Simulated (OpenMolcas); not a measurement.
## Run report: V⁴⁺, multiconfigurational calculation

System: V⁴⁺, among 5 point charges of −0.98 e at 1.79 Å, square pyramid (C4v), axial distortion 1.05, whose field is part of the energies.
Method: state-averaged CASSCF, active space 1 electron in the shell 3d, basis ANO-RCC-VDZP, DKH2 scalar Hamiltonian, spin-orbit coupling by RASSI with atomic mean-field integrals (OpenMolcas).

**Key numbers**

```
                                 quantity                                                                 value
                                  outcome                                                             converged
      energy of the lowest spin-free term                                                    −950.43952 hartree
    energy of the lowest spin-orbit level                                                    −950.44043 hartree
largest spread among components of a term                                                              0.0 cm⁻¹
                                 hardware  1 thread of Arm Neoverse V1, 24 GiB of memory available, shared host
                                wall time                                                                 1.6 s
```

**Notes**

Caveats: point charges lack covalency, field too small at true ligand charges.

**The input**
```
&GATEWAY
Coord
1

V 0.0 0.0 0.0
Basis=ANO-RCC-VDZP
Group=NoSym
NoMove
AngMom=0.0 0.0 0.0
AMFI
XField
5 Angstrom 0
1.790000 0.000000 0.000000 -0.980000
0.000000 1.790000 0.000000 -0.980000
-1.790000 0.000000 0.000000 -0.980000
0.000000 -1.790000 0.000000 -0.980000
0.000000 0.000000 1.879500 -0.980000
&SEWARD
&RASSCF
FileOrb=start.orb
Symmetry=1
Spin=2
nActEl=1 0 0
Inactive=9
Ras2=5
CIRoot=5 5 1
SDav=5
CIMx=300
Iter=120 100
PrWF=0.3
OrbListing=Nothing
MaxOrb=0
>>> COPY $Project.JobIph JOB001
&RASSI
NrOfJobIphs=1 5
1 2 3 4 5
IphNames
JOB001
EJob
SpinOrbit
DIPRint=1.0
SOCoupling=1000.0
Subsets=2
Property=9
'ANGMOM' 1 'ANGMOM' 2 'ANGMOM' 3 'MLTPL  1' 1 'MLTPL  1' 2 'MLTPL  1' 3
'AMFI' 1 'AMFI' 2 'AMFI' 3
SOProperty=3
'ANGMOM' 1 'ANGMOM' 2 'ANGMOM' 3
```

The file start.orb holds starting orbitals from an earlier step. A driver script formed the levels outside the program, from RASSI's spin-orbit matrix and the active-space energies, averaged over the components of each term or state.

Launched with:
```bash
OMP_NUM_THREADS=1 MOLCAS_MEM=1689 MOLCAS_PROJECT=a pymolcas a.inp > a.log  # once for each step of the input, in one work folder
```

**Output (extracts)**
```
--- SEWARD ---
Basis set label: V.ANO-RCC...5S4P2D1F.

      Electronic valence basis set:
      ------------------
      Associated Effective Charge  23.000000 au
      Associated Actual Charge     23.000000 au
      Nuclear Model: Point charge

      Shell  nPrim  nBasis  Cartesian Spherical Contaminant
         s      21       5        X
         p      15       4        X
         d      10       2                 X
         f       6       1                 X
                  Relativistic Douglas-Kroll-Hess integrals:
                    - DKH order of Hamiltonian: 2
                    - DKH order of Properties : 0
                  Atomic mean-field integrals
--- RASSCF ---
Wave function specifications:
      -----------------------------

      Number of closed shell electrons          18
      Number of electrons in active shells       1
      Max number of holes in RAS1 space          0
      Max nr of electrons in RAS3 space          0
      Number of inactive orbitals                9
      Number of active orbitals                  5
      Number of secondary orbitals              20
      Spin quantum number                      0.5
      State symmetry                             1
Orbital specifications:
      -----------------------

      Symmetry species                           1
                                                 a
      Frozen orbitals                            0
      Inactive orbitals                          9
      Active orbitals                            5
      RAS1 orbitals                              0
      RAS2 orbitals                              5
      RAS3 orbitals                              0
      Secondary orbitals                        20
      Deleted orbitals                           0
      Number of basis functions                 34
      Number of CSFs                             5
      Number of root(s) required                 5
      Iter CI   SX   CI       RASSCF       Energy    max ROT     max BLB   max BLB  Level Ln srch  Step   QN
          iter iter root      energy       change     param      element    value   shift minimum  type update
 Nr of preliminary CI iterations:   1
        1   1    8    0  -950.15353321    0.00E+00   3.49E-01*   7  20 1 -5.38E-01*  0.00   0.00    SX    NO
        2   1    7    0  -950.42550071   -2.72E-01*  5.46E-02    9  22 1  8.71E-02*  0.12   0.00    SX    NO
        3   1    7    0  -950.42978769   -4.29E-03* -2.11E-02    7  20 1 -1.08E-02*  0.08   0.00    SX    NO
        4   1    6    0  -950.43006735   -2.80E-04*  1.24E-02    9  22 1  4.19E-03*  0.09   0.00    SX    NO
        5   1    6    0  -950.43009792   -3.06E-05* -6.18E-03    7  20 1 -1.32E-03*  0.09   0.65    QN   YES
        6   1    6    0  -950.43011113   -1.32E-05*  1.05E-03    7  20 1 -3.03E-04*  0.09   0.94    QN   YES
        7   1    5    0  -950.43011144   -3.11E-07*  5.25E-04    9  22 1  1.84E-04*  0.09   0.66    QN   YES
        8   1    5    0  -950.43011157   -1.28E-07*  1.04E-04    9  22 1  1.40E-05   0.09   0.96    QN   YES
        9   1    4    0  -950.43011157   -1.44E-09  -3.30E-05    7  20 1 -1.03E-05   0.09   0.65    QN   YES
      Convergence after  9 iterations
       10   1    4    0  -950.43011157   -6.46E-10  -3.30E-05    9  12 1  2.85E-06   0.09   0.65    QN   YES
      Natural orbitals and occupation numbers for root  1
      sym 1:   0.000000   1.000000  -0.000000   0.000000   0.000000
      Natural orbitals and occupation numbers for root  2
      sym 1:  -0.000000  -0.000000   0.000000   1.000000   0.000000
      Natural orbitals and occupation numbers for root  3
      sym 1:  -0.000000   0.000000   1.000000  -0.000000   0.000000
::    RASSCF root number  1 Total energy:   -950.43951544
::    RASSCF root number  2 Total energy:   -950.43951544
::    RASSCF root number  3 Total energy:   -950.43572151
::    RASSCF root number  4 Total energy:   -950.42556958
::    RASSCF root number  5 Total energy:   -950.41023590
--- RASSI ---
SPIN-FREE ENERGIES:
  (Shifted by EMIN (a.u.) =       -950.4395154418)

 SF State       Relative EMIN(au)   Rel lowest level(eV)    D:o, cm**(-1)      L_eff

     1             0.0000000000        0.0000000000              0.0000         2.0
     2             0.0000000000        0.0000000000              0.0000         2.0
     3             0.0037939332        0.1032381828            832.6721         2.0
     4             0.0139458664        0.3794863581           3060.7639         2.0
     5             0.0292795382        0.7967368240           6426.1159         2.0
     Dipole printing threshold changed to   1.00000000E+00

++ Dipole transition strengths (spin-free states):
   -----------------------------------------------
     for osc. strength at least  1.00000000E+00

  ( Max oscillator strength is only    2.3539739683447159E-008 )
--
Eigenvalues of complex Hamiltonian:
   -----------------------------------
  (Shifted by EMIN (a.u.) =       -950.4395154418)

 SO State       Relative EMIN(au)   Rel lowest level(eV)    D:o, cm**(-1)     J-value

     1            -0.0009155824        0.0000000000              0.0000         1.6
     2            -0.0009155824        0.0000000000              0.0000         1.6
     3             0.0004742051        0.0378180434            305.0231         1.8
     4             0.0004742051        0.0378180434            305.0231         1.8
     5             0.0041685329        0.1383458244           1115.8343         2.3
     6             0.0041685329        0.1383458244           1115.8343         2.3
     7             0.0139179569        0.4036411668           3255.5856         1.2
     8             0.0139179569        0.4036411668           3255.5856         1.2
     9             0.0293742253        0.8242276566           6647.8444         1.2
    10             0.0293742253        0.8242276566           6647.8444         1.2
Weights of the five most important spin-orbit-free states for each spin-orbit state.

 SO State  Total energy (au)           Spin-free states, spin, and weights
 -------------------------------------------------------------------------------------------------------
    1        -0.000916       2 0.5  0.4632    1 0.5  0.4632    3 0.5  0.0737    5 0.5  0.0000    4 0.5  0.0000
    2        -0.000916       2 0.5  0.4632    1 0.5  0.4632    3 0.5  0.0737    5 0.5  0.0000    4 0.5  0.0000
    3         0.000474       2 0.5  0.4979    1 0.5  0.4979    4 0.5  0.0034    5 0.5  0.0008    3 0.5  0.0000
    4         0.000474       2 0.5  0.4979    1 0.5  0.4979    4 0.5  0.0034    5 0.5  0.0008    3 0.5  0.0000
    5         0.004169       3 0.5  0.9263    2 0.5  0.0368    1 0.5  0.0368    5 0.5  0.0000    4 0.5  0.0000
    6         0.004169       3 0.5  0.9263    2 0.5  0.0368    1 0.5  0.0368    5 0.5  0.0000    4 0.5  0.0000
    7         0.013918       4 0.5  0.9918    5 0.5  0.0046    2 0.5  0.0018    1 0.5  0.0018    3 0.5  0.0000
    8         0.013918       4 0.5  0.9918    5 0.5  0.0046    2 0.5  0.0018    1 0.5  0.0018    3 0.5  0.0000
    9         0.029374       5 0.5  0.9946    4 0.5  0.0048    2 0.5  0.0003    1 0.5  0.0003    3 0.5  0.0000
   10         0.029374       5 0.5  0.9946    4 0.5  0.0048    2 0.5  0.0003    1 0.5  0.0003    3 0.5  0.0000
 -------------------------------------------------------------------------------------------------------
```

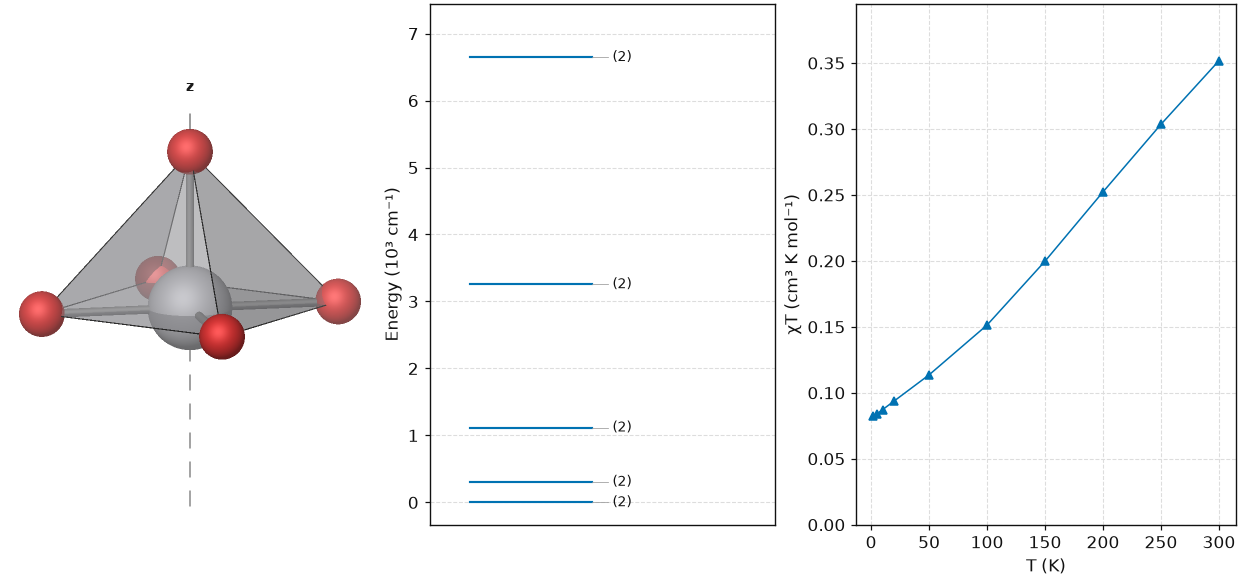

**Figure 1.** V⁴⁺ (3d) among 5 point charges of −0.98 e at 1.79 Å, arranged as: square pyramid (C4v), axial distortion 1.05, with its levels and susceptibility. Labels give the representation in O, Td, D4 or D3 as the site allows (double group for half-integer spin) where it could be assigned and, in brackets, the degeneracy; spin-free states, where drawn, share the zero of the spin-orbit levels. Powder susceptibility by Van Vleck's formula. The ground level is a Kramers doublet, 100 % from states of spin multiplicity 2. Its principal g values are 0.15, 1.13 and 1.13, easy-plane. The next level lies at 305 cm⁻¹. χT is 0.0820 cm³ K mol⁻¹ at 2 K and 0.352 at 300 K, an effective moment of 1.68 μB.
